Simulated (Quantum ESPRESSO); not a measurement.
# How volume changes the magnetism of NiO

NiO, cubic, space group Fm3̄m (No. 225), with a = 4.177 Å. Three magnetic states were followed over a range of volumes, computed with PBE+U in Quantum ESPRESSO (a plane-wave cutoff of 544 eV and 12 × 12 × 12 k-points), with U = 6 eV on Ni d; the cell was scaled and nothing relaxed.

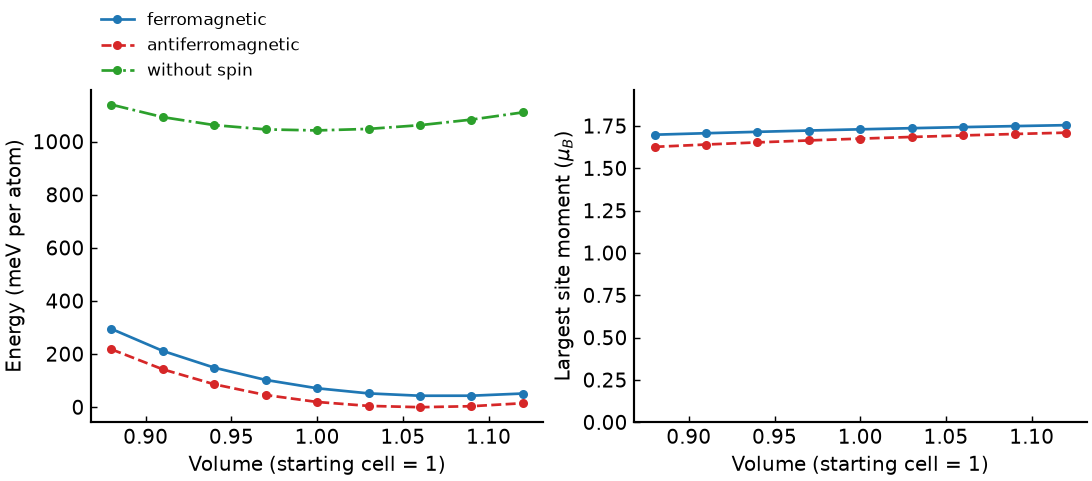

In the antiferromagnetic state all 6 magnetic neighbours at 4.18 Å are antiparallel. Of the states tried, the antiferromagnetic one is lowest at every volume. In the antiferromagnetic state the largest moment grows from 1.63 to 1.71 μB as the cell expands from 0.88 to 1.12. The magnetic state wants more room: its energy is lowest near 1.06, that without spin near 1.00. This is the magnetovolume effect. The measured Néel temperature is about 523 K (arXiv:1210.6675); whether that order has the same pattern isn't checked here.

Wall times in the study that this comes from, which may hold more runs than are used here (Quantum ESPRESSO's pw.x, SCF, NiO, cutoff 544.2 eV), all on 4 MPI ranks of Intel Xeon Platinum 8488C (Sapphire Rapids), shared host:

| level | atoms | k-mesh | runs | wall time |
| --- | --- | --- | --- | --- |
| PBE+U, spin-polarised | 2 | 12×12×12 | 9 | 12 to 14 s each |
| PBE+U, spin-polarised | 4 | 12×12×6 | 9 | 62 to 76 s each |
| PBE+U | 2 | 12×12×12 | 9 | 6.7 to 8.2 s each |

[This study's Quantum ESPRESSO runs used version 7.5.]
